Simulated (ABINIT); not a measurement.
## Ba2H3I (P-3m1): G0W0 with and without spin-orbit coupling

Aim: spinor G0W0 for Ba2H3I (P-3m1) beside the scalar-relativistic result.

Program: ABINIT 10.8.3. Level of theory: PBEsol and many-body steps on it, plane waves. Results are calculated unless marked as measured.

### Step 1. The structure

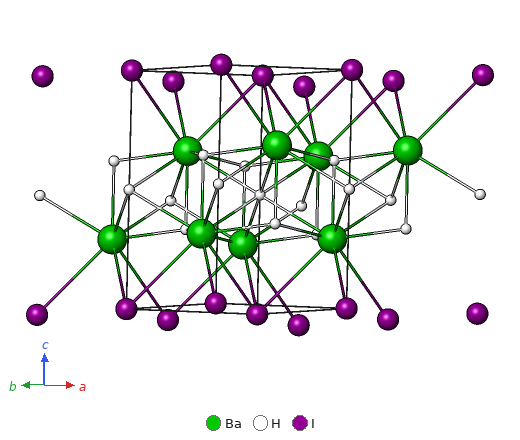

Start, viewed from a free direction; barium green, hydrogen white, iodine purple. 2×2×1 cells are drawn. Bonds to atoms that aren't drawn are left out. Some periodic images of atoms are drawn too.

Coordinates:

```cif
data_structure
_symmetry_space_group_name_H-M 'P 1'
_symmetry_Int_Tables_number 1
_cell_length_a 4.5364
_cell_length_b 4.5364
_cell_length_c 8.1196
_cell_angle_alpha 90.000
_cell_angle_beta 90.000
_cell_angle_gamma 120.000
_cell_volume 144.71
loop_
_atom_site_label
_atom_site_type_symbol
_atom_site_fract_x
_atom_site_fract_y
_atom_site_fract_z
_atom_site_occupancy
Ba1 Ba 0.66667 0.33333 0.68472 1
Ba2 Ba 0.33333 0.66667 0.31528 1
H3 H 0.66667 0.33333 0.35610 1
H4 H 0.33333 0.66667 0.64390 1
H5 H 0.00000 0.00000 0.50000 1
I6 I 0.00000 0.00000 0.00000 1
```

The cell and positions are those that the Materials Project relaxed with its own functionals (PBE, PBE+U or r2SCAN), kept fixed. Spin-orbit coupling is left out unless a step names it.

### Step 2. Empty states on the mesh, 3×3×1 mesh, 93 bands

This step: ABINIT 10.8.3; DFT, PBEsol, plane waves, norm-conserving pseudopotentials.

The sums over transitions need many empty states on a uniform mesh; this step solves for them.

run.abi

```
acell 3*1.0 Angstrom
rprim 
  4.536403231722 0.000000000020 0.000000000000
  -2.268201615878 3.928640440471 0.000000000000
  0.000000000000 0.000000000000 8.119554120000
ntypat 3
znucl 56 1 53
natom 6
typat 1 1 2 2 2 3
xred 
  0.666666666667 0.333333333333 0.684719380000
  0.333333333333 0.666666666667 0.315280620000
  0.666666666667 0.333333333333 0.356100520000
  0.333333333333 0.666666666667 0.643899480000
  0.000000000000 0.000000000000 0.500000000000
  0.000000000000 0.000000000000 0.000000000000
pp_dirpath "pseudos"
pseudos "Ba.upf, H.upf, I.upf"
ecut 32
ngkpt 3 3 1
nshiftk 1
shiftk 0 0 0
kptopt 1
chksymbreak 0
iscf -2
irdden 1
istwfk *1
nband 93
nbdbuf 8
tolwfr 1e-09
nstep 60
prtvol 0
indata_prefix "in"
outdata_prefix "out"
tmpdata_prefix "tmp"
```

The run is started by

```bash
> OMP_NUM_THREADS=1 mpirun -n 4 abinit run.abi > log
```

Numbers of over 12 decimals in the logs are rounded to 6 here.

Log:

```text
.Version 10.8.3 of ABINIT. v10.8.2 released Aug 2026.

 Symmetries : space group P-3 m 1 (#164); Bravais hP (primitive hexag.)
[... echo of the input left out ...]
== DATASET  1 ==================================================================
-   mpi_nproc: 4, omp_nthreads: 1 (-1 if OMP is not activated)
-    --> not optimal distribution: autoparal keyword recommended in input file <--

--- !DatasetInfo
iteration_state: {dtset: 1, }
dimensions: {natom: 6, nkpt: 3, mband: 93, nsppol: 1, nspinor: 1, nspden: 1, mpw: 8451, }
cutoff_energies: {ecut:  32.0, pawecutdg:  -1.0, }
[...]
1.10305    1.10305    1.14744    1.14744    1.15007    1.17738    1.18521    1.18521
   1.19982    1.20445    1.20445    1.23293    1.23485    1.24510    1.24510    1.25545
   1.26314    1.26314    1.27285    1.27285    1.27949
 prteigrs : prtvol=0 or 1, do not print more k-points.

== END DATASET(S) ==============================================================
================================================================================

 -outvars: echo values of variables after computation  --------
            nband          93
             nkpt           3
          spgroup         164
 [... the other variables as echoed above ...]

 Calculation completed.
```

Run time: 85 s. Hardware: 4 MPI ranks of Arm Neoverse N1, shared host; peak memory 0.36 GiB; 5.4 min of CPU time.

Numbers from this step:

| Property | Result |
| --- | --- |
| gap | 2.408 eV |
| k of the valence top | 0, 0, 0 |
| k of the conduction bottom | 0.3333, 0.3333, 0 |
| least direct gap | 2.573 eV |
| k points computed | 3 |
| lowest point of the top converged band, above the valence top | 29.12 eV |

On this mesh the gap is 2.408 eV.

The density comes from a self-consistent run that is not shown.

### Step 3. Screening, 3×3×1 mesh, 85 bands, screening to 98 eV

The RPA dielectric matrix is built and inverted for each q.

This step: RPA screening on PBEsol, plane waves, norm-conserving pseudopotentials.

Edit run.abi of step 2 so:

```diff
@@ -24,10 +24,11 @@
 chksymbreak 0
-iscf -2
-irdden 1
 istwfk *1
-nband 93
-nbdbuf 8
-tolwfr 1e-09
-nstep 60
-prtvol 0
+occopt 1
+irdwfk 1
+optdriver 3
+nband 85
+ecuteps 3.6
+inclvkb 0
+awtr 1
+symchi 1
 indata_prefix "in"
```

Log:

```text
.Version 10.8.3 of ABINIT. v10.8.2 released Aug 2026.

 Symmetries : space group P-3 m 1 (#164); Bravais hP (primitive hexag.)
[... echo of the input left out ...]
== DATASET  1 ==================================================================
-   mpi_nproc: 4, omp_nthreads: 1 (-1 if OMP is not activated)

--- !DatasetInfo
iteration_state: {dtset: 1, }
dimensions: {natom: 6, nkpt: 3, mband: 85, nsppol: 1, nspinor: 1, nspden: 1, mpw: 8451, }
cutoff_energies: {ecut:  32.0, pawecutdg:  -1.0, }
electrons: {nelect:   3.00000000E+01, charge:   0.00000000E+00, occopt:   1.00000000E+00, tsmear:   1.00000000E-02, }

 SCREENING: Calculation of the susceptibility and dielectric matrices

 Based on a program developped by R.W. Godby, V. Olevano, G. Onida, and L. Reining.
 Incorporated in ABINIT by V. Olevano, G.-M. Rignanese, and M. Torrent.
.Using double precision arithmetic ; gwpc =  8

[... cell and pseudopotentials left out ...]
--------------------------------------------------------------------------------

 ==== K-mesh for the wavefunctions ====
 Number of points in the irreducible wedge :     3
[... list of points left out ...]
 Together with 12 symmetry operations and time-reversal symmetry
 yields     9 points in the full Brillouin Zone.

 ==== Q-mesh for the screening function ====
 Number of points in the irreducible wedge :     3
[... list of points left out ...]
 Together with 12 symmetry operations and time-reversal symmetry
 yields     9 points in the full Brillouin Zone.

 setmesh: FFT mesh size selected  =    25x   25x   54
          total number of points  =        33750

 vcoul_init : cutoff-mode = AUXILIARY_FUNCTION
 q-points for optical limit:   1
     1)      0.000010    0.000020    0.000030

- screening: taking advantage of time-reversal symmetry
- Maximum band index for partially occupied states nbvw = 15
- Remaining bands to be divided among processors   nbcw = 70
- Number of bands treated by each node ~17

 Number of electrons calculated from density =   30.0000; Expected =   30.0000
 average of density, n =  0.030721
 r_s =    1.9807
 omega_plasma =   16.9073 [eV]

 calculating chi0 at frequencies [eV] :
  1    0.000000E+00    0.000000E+00
  2    0.000000E+00    1.690732E+01

--------------------------------------------------------------------------------
  q-point number  1        q = ( 0.000000, 0.000000, 0.000000) [r.l.u.]
--------------------------------------------------------------------------------
[... chi0 elements left out ...]
 For q-point:  0.000010 0.000020 0.000030
  dielectric constant =   4.5298
  dielectric constant without local fields =   5.1412

  Average fulfillment of the sum rule on Im[epsilon] for q-point    1 :     77.71  [%]
[... wings left out ...]
  q-point number  2        q = ( 0.333333, 0.000000, 0.000000) [r.l.u.]
--------------------------------------------------------------------------------
[... chi0 elements left out ...]
  Average fulfillment of the sum rule on Im[epsilon] for q-point    2 :     83.92  [%]

 [... 1 further q-points ...]
```

Elapsed: 18 s, on 4 MPI ranks; peak memory 0.56 GiB; 68 s of CPU time.

Numbers from this step:

```
ε∞ with local fields, on this mesh, along the program's q direction : 4.530
the same without local fields                                       : 5.141
plasma frequency                                                    : 16.91 eV
plane waves in the screening matrix                                 : 337
```

Local fields lower ε∞ by 12 %. On a Γ-centred mesh this coarse the value itself is usually too large, while a short band sum pulls it down.

### Step 4. Scalar-relativistic

The self-energy is evaluated for the states that the input lists, and the levels follow from it, in one-shot runs by the linearised quasiparticle equation.

This step: G0W0 on PBEsol, plane waves, norm-conserving pseudopotentials.

Edit run.abi of step 3 so:

```diff
@@ -27,8 +27,17 @@
 irdwfk 1
-optdriver 3
+optdriver 4
 nband 85
+gwcalctyp 0
+ecutsigx 32
+symsigma 1
+nkptgw 2
+kptgw 
+  0.0000000000 0.0000000000 0.0000000000
+  0.3333333333 0.3333333333 0.0000000000
+bdgw 
+  14 18
+  14 17
 ecuteps 3.6
-inclvkb 0
-awtr 1
-symchi 1
+irdscr 1
+ppmodel 1
 indata_prefix "in"
```

Log:

```text
.Version 10.8.3 of ABINIT. v10.8.2 released Aug 2026.

 Symmetries : space group P-3 m 1 (#164); Bravais hP (primitive hexag.)
[... echo of the input left out ...]
== DATASET  1 ==================================================================
-   mpi_nproc: 4, omp_nthreads: 1 (-1 if OMP is not activated)

--- !DatasetInfo
iteration_state: {dtset: 1, }
dimensions: {natom: 6, nkpt: 3, mband: 85, nsppol: 1, nspinor: 1, nspden: 1, mpw: 8451, }
cutoff_energies: {ecut:  32.0, pawecutdg:  -1.0, }
electrons: {nelect:   3.00000000E+01, charge:   0.00000000E+00, occopt:   1.00000000E+00, tsmear:   1.00000000E-02, }

 SIGMA: Calculation of the GW corrections

 Based on a program developped by R.W. Godby, V. Olevano, G. Onida, and L. Reining.
 Incorporated in ABINIT by V. Olevano, G.-M. Rignanese, and M. Torrent.
.Using double precision arithmetic ; gwpc =  8

[... cell and pseudopotentials left out ...]
--------------------------------------------------------------------------------

 ==== K-mesh for the wavefunctions ====
 Number of points in the irreducible wedge :     3
[... list of points left out ...]
 Together with 12 symmetry operations and time-reversal symmetry
 yields     9 points in the full Brillouin Zone.

 ==== Q-mesh for screening function ====
 Number of points in the irreducible wedge :     3
[... list of points left out ...]
 Together with 12 symmetry operations and time-reversal symmetry
 yields     9 points in the full Brillouin Zone.

 vcoul_init : cutoff-mode = AUXILIARY_FUNCTION
 q-points for optical limit:   1
     1)      0.000010    0.000020    0.000030
 setmesh: FFT mesh size selected  =    40x   40x   80
          total number of points  =       128000

 Number of electrons calculated from density =   30.0000; Expected =   30.0000
 average of density, n =  0.030721
 r_s =    1.9807
 omega_plasma =   16.9073 [eV]

 === KS Band Gaps ===
  >>>> For spin  1
   Minimum direct gap =   2.5726 [eV], located at k-point      :   0.0000  0.0000  0.0000
   Fundamental gap    =   2.4086 [eV], Top of valence bands at :   0.0000  0.0000  0.0000
                                       Bottom of conduction at :   0.3333  0.3333  0.0000
 SIGMA fundamental parameters:
 PLASMON POLE MODEL  1
 number of plane-waves for SigmaX                 8427
 number of plane-waves for SigmaC and W            337
 number of plane-waves for wavefunctions          8427
 number of bands                                    85
 number of independent spin polarizations            1
 number of spinorial components                      1
 number of k-points in IBZ                           3
 number of q-points in IBZ                           3
 number of symmetry operations                      12
 number of k-points in BZ                            9
 number of q-points in BZ                            9
 number of frequencies for dSigma/dE                 9
 frequency step for dSigma/dE [eV]                0.25
 number of omega for Sigma on real axis              0
 max omega for Sigma on real axis  [eV]           0.00
 zcut for avoiding poles [eV]                     0.10

 EPSILON^-1 parameters (SCR file):
 dimension of the eps^-1 matrix on file            337
 dimension of the eps^-1 matrix used               337
 number of plane-waves for wavefunctions          8427
 number of bands                                    85
 number of q-points in IBZ                           3
 number of frequencies                               2
 number of real frequencies                          1
 number of imag frequencies                          1

 matrix elements of self-energy operator (all in [eV])

 Perturbative Calculation

--- !SelfEnergy_ee
iteration_state: {dtset: 1, }
kpoint     : [   0.000,    0.000,    0.000, ]
spin       : 1
KS_gap     :    2.573
QP_gap     :    4.002
Delta_QP_KS:    1.429
data: !SigmaeeData |
     Band     E0 <VxcDFT>   SigX SigC(E0)      Z dSigC/dE  Sig(E)    E-E0       E
       14   1.790 -10.733 -13.992   2.444   0.775  -0.291 -11.364  -0.632   1.159
       15   3.946 -10.505 -13.183   1.976   0.775  -0.291 -11.049  -0.544   3.402
       16   6.519  -8.233  -3.914  -3.240   0.820  -0.219  -7.348   0.885   7.404
       17   6.582  -9.396  -4.745  -3.288   0.814  -0.229  -8.287   1.109   7.690
       18   6.582  -9.396  -4.745  -3.288   0.814  -0.229  -8.287   1.109   7.690

--- !SelfEnergy_ee
iteration_state: {dtset: 1, }
kpoint     : [   0.333,    0.333,    0.000, ]
spin       : 1
KS_gap     :    4.213
QP_gap     :    5.839
Delta_QP_KS:    1.627
data: !SigmaeeData |
     Band     E0 <VxcDFT>   SigX SigC(E0)      Z dSigC/dE  Sig(E)    E-E0       E
       14   2.142 -10.852 -14.212   2.518   0.771  -0.297 -11.501  -0.649   1.493
       15   2.142 -10.852 -14.212   2.518   0.771  -0.297 -11.501  -0.649   1.493
       16   6.355  -8.664  -4.196  -3.270   0.816  -0.226  -7.686   0.977   7.332
       17   6.355  -8.664  -4.196  -3.270   0.816  -0.226  -7.686   0.977   7.332

== END DATASET(S) ==============================================================
================================================================================

 -outvars: echo values of variables after computation  --------
           etotal      0.0000000000E+00
            nband          85
             nkpt           3
          spgroup         164
 [... the other variables as echoed above ...]

 Calculation completed.
```

It took 14 s on 4 MPI ranks; peak memory 0.7 GiB; 54 s of CPU time.

This step gave:

* G0W0 gap on the points computed: 3.930 eV
* starting gap on the mesh: 2.408 eV
* k of the valence top: 0, 0, 0
* k of the conduction bottom: 0.3333, 0.3333, 0
* Z at the valence top: 0.775
* Z at the conduction bottom: 0.816
* least direct G0W0 gap on the computed points: 4.002 eV

The gap on the mesh goes from 2.41 eV to 3.93 eV, a correction of +1.52 eV.

### Step 5. Empty states on the mesh, 3×3×1 mesh, 186 bands

This step: DFT, PBEsol with spin-orbit coupling, plane waves, norm-conserving pseudopotentials.

Edit run.abi of step 4 so:

```diff
@@ -19,2 +19,3 @@
 ecut 32
+nspinor 2
 ngkpt 3 3 1
@@ -24,20 +25,10 @@
 chksymbreak 0
+iscf -2
+irdden 1
 istwfk *1
-occopt 1
-irdwfk 1
-optdriver 4
-nband 85
-gwcalctyp 0
-ecutsigx 32
-symsigma 1
-nkptgw 2
-kptgw 
-  0.0000000000 0.0000000000 0.0000000000
-  0.3333333333 0.3333333333 0.0000000000
-bdgw 
-  14 18
-  14 17
-ecuteps 3.6
-irdscr 1
-ppmodel 1
+nband 186
+nbdbuf 16
+tolwfr 1e-09
+nstep 60
+prtvol 0
 indata_prefix "in"
```

Log:

```text
.Version 10.8.3 of ABINIT. v10.8.2 released Aug 2026.

 Symmetries : space group P-3 m 1 (#164); Bravais hP (primitive hexag.)
[... echo of the input left out ...]
== DATASET  1 ==================================================================
-   mpi_nproc: 4, omp_nthreads: 1 (-1 if OMP is not activated)
-    --> not optimal distribution: autoparal keyword recommended in input file <--

--- !DatasetInfo
iteration_state: {dtset: 1, }
dimensions: {natom: 6, nkpt: 3, mband: 186, nsppol: 1, nspinor: 2, nspden: 1, mpw: 8451, }
cutoff_energies: {ecut:  32.0, pawecutdg:  -1.0, }
[...]
1.23515    1.23515    1.24466    1.24466    1.24566    1.24566    1.25535    1.25535
   1.26127    1.26127    1.26589    1.26590    1.27012    1.27013    1.27357    1.27358
   1.28019    1.28024
 prteigrs : prtvol=0 or 1, do not print more k-points.

== END DATASET(S) ==============================================================
================================================================================

 -outvars: echo values of variables after computation  --------
            nband         186
             nkpt           3
          spgroup         164
 [... the other variables as echoed above ...]

 Calculation completed.
```

Run time: 7.7 min. Hardware: 4 MPI ranks; peak memory 0.49 GiB.

This step gave:

- gap: 2.382 eV
- k of the valence top: 0, 0, 0
- k of the conduction bottom: 0.3333, 0.3333, 0
- least direct gap: 2.546 eV
- k points computed: 3
- lowest point of the top converged band, above the valence top: 29.10 eV

On this mesh the gap is 2.382 eV.

The density comes from a self-consistent run that is not shown, made with spin-orbit coupling and fully relativistic files.

### Step 6. Screening, 3×3×1 mesh, 170 bands, screening to 98 eV

This step: RPA screening on PBEsol with spin-orbit coupling, plane waves, norm-conserving pseudopotentials.

Edit run.abi of step 5 so:

```diff
@@ -25,10 +25,11 @@
 chksymbreak 0
-iscf -2
-irdden 1
 istwfk *1
-nband 186
-nbdbuf 16
-tolwfr 1e-09
-nstep 60
-prtvol 0
+occopt 1
+irdwfk 1
+optdriver 3
+nband 170
+ecuteps 3.6
+inclvkb 0
+awtr 1
+symchi 1
 indata_prefix "in"
```

Log:

```text
.Version 10.8.3 of ABINIT. v10.8.2 released Aug 2026.

 Symmetries : space group P-3 m 1 (#164); Bravais hP (primitive hexag.)
[... echo of the input left out ...]
== DATASET  1 ==================================================================
-   mpi_nproc: 4, omp_nthreads: 1 (-1 if OMP is not activated)

--- !DatasetInfo
iteration_state: {dtset: 1, }
dimensions: {natom: 6, nkpt: 3, mband: 170, nsppol: 1, nspinor: 2, nspden: 1, mpw: 8451, }
cutoff_energies: {ecut:  32.0, pawecutdg:  -1.0, }
electrons: {nelect:   3.00000000E+01, charge:   0.00000000E+00, occopt:   1.00000000E+00, tsmear:   1.00000000E-02, }

 SCREENING: Calculation of the susceptibility and dielectric matrices

 Based on a program developped by R.W. Godby, V. Olevano, G. Onida, and L. Reining.
 Incorporated in ABINIT by V. Olevano, G.-M. Rignanese, and M. Torrent.
.Using double precision arithmetic ; gwpc =  8

[... cell and pseudopotentials left out ...]
--------------------------------------------------------------------------------

 ==== K-mesh for the wavefunctions ====
 Number of points in the irreducible wedge :     3
[... list of points left out ...]
 Together with 12 symmetry operations and time-reversal symmetry
 yields     9 points in the full Brillouin Zone.

 ==== Q-mesh for the screening function ====
 Number of points in the irreducible wedge :     3
[... list of points left out ...]
 Together with 12 symmetry operations and time-reversal symmetry
 yields     9 points in the full Brillouin Zone.

 setmesh: FFT mesh size selected  =    25x   25x   54
          total number of points  =        33750

 vcoul_init : cutoff-mode = AUXILIARY_FUNCTION
 q-points for optical limit:   1
     1)      0.000010    0.000020    0.000030

- screening: taking advantage of time-reversal symmetry
- Maximum band index for partially occupied states nbvw = 30
- Remaining bands to be divided among processors   nbcw = 140
- Number of bands treated by each node ~35

 Number of electrons calculated from density =   30.0000; Expected =   30.0000
 average of density, n =  0.030721
 r_s =    1.9807
 omega_plasma =   16.9073 [eV]

 calculating chi0 at frequencies [eV] :
  1    0.000000E+00    0.000000E+00
  2    0.000000E+00    1.690732E+01

--------------------------------------------------------------------------------
  q-point number  1        q = ( 0.000000, 0.000000, 0.000000) [r.l.u.]
--------------------------------------------------------------------------------
[... chi0 elements left out ...]
 For q-point:  0.000010 0.000020 0.000030
  dielectric constant =   4.5778
  dielectric constant without local fields =   5.1917

  Average fulfillment of the sum rule on Im[epsilon] for q-point    1 :     77.77  [%]
[... wings left out ...]
  q-point number  2        q = ( 0.333333, 0.000000, 0.000000) [r.l.u.]
--------------------------------------------------------------------------------
[... chi0 elements left out ...]
  Average fulfillment of the sum rule on Im[epsilon] for q-point    2 :     83.96  [%]

 [... 1 further q-points ...]
```

Run time: 85 s. Hardware: 4 MPI ranks; peak memory 1.3 GiB; 5.7 min of CPU time.

This step gave:

| Quantity | Value |
| --- | --- |
| ε∞ with local fields, on this mesh, along the program's q direction | 4.578 |
| the same without local fields | 5.192 |
| plasma frequency | 16.91 eV |
| plane waves in the screening matrix | 337 |

[end of part 1 of 2]

[Paths, hosts, dates, memory and timing lines, banners, echoed tables and standing remarks are left out of the program output.]

[Logs are printed without paths, hosts, clocks, repeated set-up lines and the standing remarks that a program may print on its own settings, such as how far it seeks lower states.]

[Runs of the session that timed out or met a known fault of the program may be left out.]

[Hosts, paths, dates, database ids (printed as entryN), source tags and the programs' standing remarks are cut or masked in the printed files.]

[G0W0 gaps are taken among the corrected bands and points alone; a level outside them can change the order at an edge.]

[Where the unnamed code stands beside ABINIT at settings called matched, ABINIT's density can come from a denser mesh and the files from another edition; pairs whose starting gaps differed by over 0.03 eV were left out, so agreement reads better than it is.]
